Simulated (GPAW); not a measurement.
# How PbSe (Clausthalite) absorbs and reflects light, part 2 of 2

Aim: the dielectric function of PbSe (Clausthalite), and the optical constants that follow from it.

GPAW 26.7.0; DFT, PBE, plane-wave PAW (GPAW data sets), scalar-relativistic, RPA, optical limit.

So far. Step 2 (Ground state): There is a gap, 0.24 eV on this mesh (points off the mesh can give less), so no carriers' term is needed.

**4. Dielectric function, RPA**

Transitions between filled and empty bands, summed over the zone, give the optical response, so mesh, band count and broadening shape it.

The induced potential is part of this response.

This step: DFT, PBE, plane-wave PAW (GPAW data sets), scalar-relativistic, RPA, optical limit (GPAW 26.7.0).

df.py reads:

```python
from gpaw.response.df import DielectricFunction

df = DielectricFunction('full.gpw', frequencies={'type': 'nonlinear', 'domega0': 0.03, 'omega2': 8},
                        ecut=60,
                        eta=0.1,
                        nbands=39,
                        txt='df.txt')
for direction in ['x']:
    df.get_dielectric_function(xc='RPA', direction=direction, filename=f'df_{direction}.csv')
```

Started as:

```console
$ OMP_NUM_THREADS=1 python df.py
```

Output:

```text
Using integrator: PointIntegrator
NonLinearFrequencyDescriptor(from 0.000 to 49.845 eV, 465 points)
Nonperiodic BCs:  [False False False]
Using integrator: PointIntegrator
NonLinearFrequencyDescriptor(from 0.000 to 49.845 eV, 465 points)
Nonperiodic BCs:  [False False False]

Calculating chi0 body with:
    Ground state adapter containing:
    Number of spins: 1
    Number of kpoints: 1000
    Number of irreducible kpoints: 47
    Number of completely occupied states: 10
    Number of partially occupied states: 10

    Linear response parametrization:
    q_c: [0.0, 0.0, 0.0]
    Number of frequency points: 465
    Planewave cutoff: 60.0
    Number of bands: 39
    Number of planewaves: 59
    Broadening (eta): 0.1

Integrating chi0 body.

Symmetries of q_c:
    Direct symmetries (Uq -> q): 48
    Indirect symmetries (TUq -> q): 0
In total 48 allowed symmetries.

47 groups of equivalent kpoints. 95.3% reduction.

Integral kind: spectral function

Calculating chi0 optical extensions with:
    Ground state adapter containing:
    Number of spins: 1
    Number of kpoints: 1000
    Number of irreducible kpoints: 47
    Number of completely occupied states: 10
    Number of partially occupied states: 10

    Linear response parametrization:
    Number of frequency points: 465
    Planewave cutoff: 60.0
    Number of bands: 39
    Number of planewaves: 59
    Broadening (eta): 0.1
Integrating chi0 head and wings.

Symmetries of q_c:
    Direct symmetries (Uq -> q): 48
    Indirect symmetries (TUq -> q): 0
In total 48 allowed symmetries.

47 groups of equivalent kpoints. 95.3% reduction.

Integral kind: spectral function wings
```

Wall time 13 s (1 thread of Arm Neoverse V1, shared host); peak memory 0.3 GiB.

Read-outs, printed or worked out from the files:

```
electronic dielectric constant ε∞, mean over x, y and z (by symmetry where fewer were run) : 28.82
centre of weight of the strongest loss peak in the window                                  : 15.13 eV
```

Some rows of df_x.csv (energy; Re and Im without local fields; Re and Im with them):

```text
0.000000, 30.636911, -0.000000, 28.817251, -0.000000
0.555532, 20.850068, 1.610274, 19.064357, 1.555861
1.143969, 30.253487, 7.609540, 27.891497, 6.993981
1.768324, 29.766667, 11.655937, 26.714660, 10.615053
2.431988, -5.493404, 62.159193, -0.258762, 58.974376
3.138794, -2.006374, 21.865147, -1.494197, 19.795883
3.893091, -12.709480, 7.931045, -12.612580, 8.360616
4.699832, -5.666176, 4.592543, -5.586921, 4.609259
5.564682, -2.434148, 3.217100, -2.715259, 2.960679
6.494155, -0.695127, 2.770402, -1.232143, 2.272120
7.495775, 0.069000, 3.285955, -0.343029, 2.219030
8.578281, -1.693743, 3.021088, -1.122403, 2.511469
9.751884, -1.186642, 2.392548, -0.595237, 1.605387
11.028587, -1.210547, 1.630909, -0.460207, 1.295842
12.422601, -0.717837, 0.965253, -0.281967, 0.972109
13.950874, -0.336652, 0.521102, -0.171380, 0.566487
15.633783, 0.060768, 0.285014, 0.144749, 0.289671
17.496047, 0.489278, 0.314542, 0.615510, 0.267752
19.567954, 0.249334, 0.591187, 0.450100, 0.671581
```

The Im ε, E ∥ x has structure finer than the step of the table below, so its rows give means over 2 eV, whole bins alone (the curve runs from 0 to 21.9 eV). Peaks (eV: height): 0.2: 12.2, 2.4: 60.8.

Sum at mesh points, not converged in k; values under the direct gap are tails of Lorentzian lines. The Im ε, E ∥ x by photon energy; means over each step:

```
photon energy (eV)  Im ε, E ∥ x
                 2         21.8
                 4         10.2
                 6         2.67
                 8         2.43
                10         1.52
                12         1.07
                14        0.637
                16        0.308
                18        0.468
                20        0.526
```

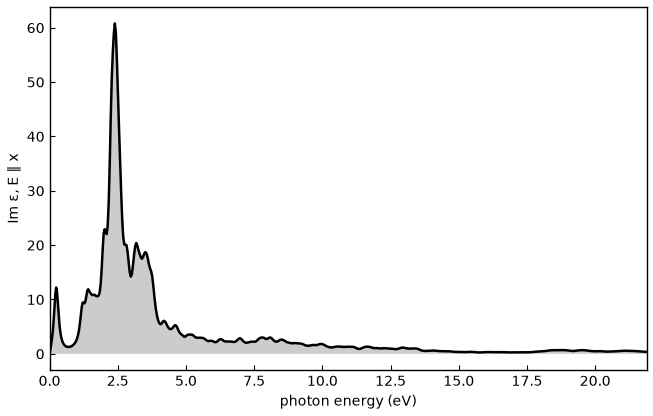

Im ε, E ∥ x, plotted against photon energy.

The reflectivity at normal incidence, E ∥ x has structure finer than the step of the table below, so its rows give means over 2 eV, whole bins alone (the curve runs from 0 to 21.9 eV). Peaks (eV: height): 2.6: 71.8, 3.9: 75.9, 7.1: 36.4, 9.3: 36.8, 10.2: 37.1, 11.9: 28.3, 13.6: 38.8.

Sum at mesh points, not converged in k. Table of reflectivity at normal incidence, E ∥ x by photon energy; means over each step:

```
photon energy (eV)  reflectivity at normal incidence, E ∥ x (%)
                 2                                         55.7
                 4                                         63.8
                 6                                         44.2
                 8                                         30.9
                10                                         30.9
                12                                         24.8
                14                                         28.0
                16                                         10.5
                18                                         3.18
                20                                         5.31
```

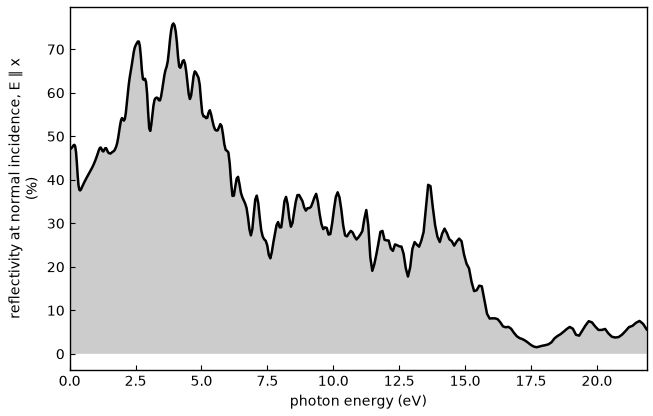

Reflectivity at normal incidence, E ∥ x, plotted against photon energy.

The Im ε, E ∥ x has structure finer than the step of the table below, so its rows give means over 2 eV, whole bins alone (the curve runs from 0 to 21.9 eV). Peaks (eV: height): without local fields 0.2: 12.4, 2.4: 66.1; with local fields 0.2: 12.2, 2.4: 60.8.

Sum at mesh points, not converged in k; values under the direct gap are tails of Lorentzian lines. Im ε, E ∥ x against photon energy; means over each step:

```
photon energy (eV)  without local fields  with local fields
                 2                  23.7               21.8
                 4                  10.7               10.2
                 6                  3.08               2.67
                 8                  3.30               2.43
                10                  2.05               1.52
                12                  1.17               1.07
                14                 0.532              0.637
                16                 0.351              0.308
                18                 0.488              0.468
                20                 0.493              0.526
```

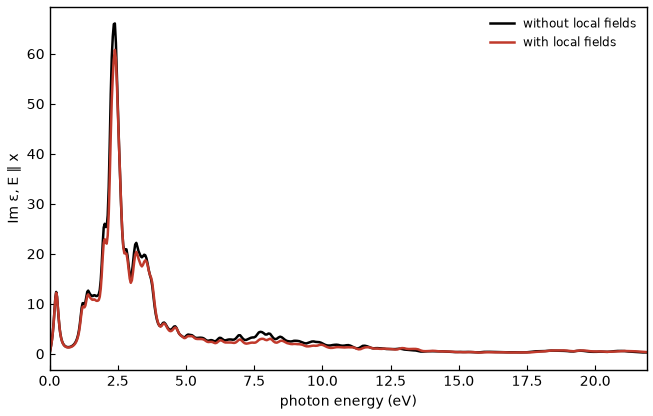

Im ε, E ∥ x, plotted against photon energy.

The loss function −Im 1/ε at q → 0, E ∥ x has structure finer than the step of the table below, so its rows give means over 1 eV, whole bins alone (the curve runs from 0 to 21.9 eV). Peaks (eV: height): 15.1: 2.93, 15.6: 2.76, 19.8: 1.27, 21.6: 1.42.

Sum at mesh points, not converged in k; values under the direct gap are tails of Lorentzian lines. Loss function −Im 1/ε at q → 0, E ∥ x against energy loss; means over each step:

```
energy loss (eV)  loss function −Im 1/ε at q → 0, E ∥ x
               1                                0.00742
               2                                 0.0143
               3                                 0.0452
               4                                 0.0561
               5                                  0.128
               6                                  0.256
               7                                  0.385
               8                                  0.354
               9                                  0.412
              10                                  0.559
              11                                  0.740
              12                                  0.847
              13                                  0.953
              14                                   1.52
              15                                   2.53
              16                                   1.85
              17                                  0.961
              18                                  0.599
              19                                  0.917
              20                                   1.14
              21                                   1.02
```

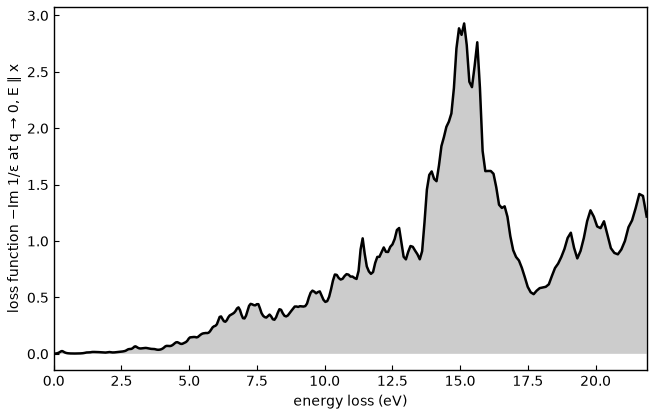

Loss function −Im 1/ε at q → 0, E ∥ x against energy loss.

From ε follow the optical constants at some laser and lamp lines:

```
wavelength (nm)     n      k  R (%)     1/α
           1064  5.31  0.750   47.4  113 nm
            800  4.97  1.094   46.1   58 nm
            532  6.53  4.334   65.4  9.8 nm
            405  2.80  2.932   51.4   11 nm
            365  2.55  3.442   58.3  8.4 nm
            248  0.80  2.053   57.3  9.6 nm
            193  0.80  1.436   39.6   11 nm
```

Below the direct gap, k and the depth come from the tails of the Lorentzian lines, not from transitions.

**5. Results**

```json
{
 "electronic dielectric constant ε∞, mean over x, y and z (by symmetry where fewer were run) (RPA)": "28.8",
 "centre of weight of the strongest loss peak in the window, first axis": "15.1 eV"
}
```

In words: At this level (PBE, RPA) PbSe has ε∞ = 28.8 and n = 4.70 at 1550 nm. On the mesh the gap is 0.24 eV and the least direct gap 0.24 eV. Local fields change the static value along x from 30.64 to 28.82 (-6 %). Excitons and phonon-assisted transitions are missing; PBE gaps are as a rule too small, which pulls the onset down and ε∞ up, while the missing spin-orbit coupling works the other way with such heavy atoms. Spin-orbit coupling is left out although heavy atoms are present. The gap is small and seen on the mesh alone; bands may touch between the points, and no carriers' term was added. The sum runs over mesh points 0.18 Å⁻¹ apart with no interpolation, so peaks are partly noise of the mesh; over so small a direct gap single mesh points weigh heavily, so ε∞, n and their changes from run to run can be far off.

[Machine, clock and banner lines and Python warnings are left out of the logs.]

[Logs are printed without paths, hosts, clocks, repeated set-up lines and the standing remarks that a program may print on its own settings, such as how far it seeks lower states.]

[Hosts, paths, dates, database ids (printed as entryN), source tags and the programs' standing remarks are cut or masked in the printed files.]
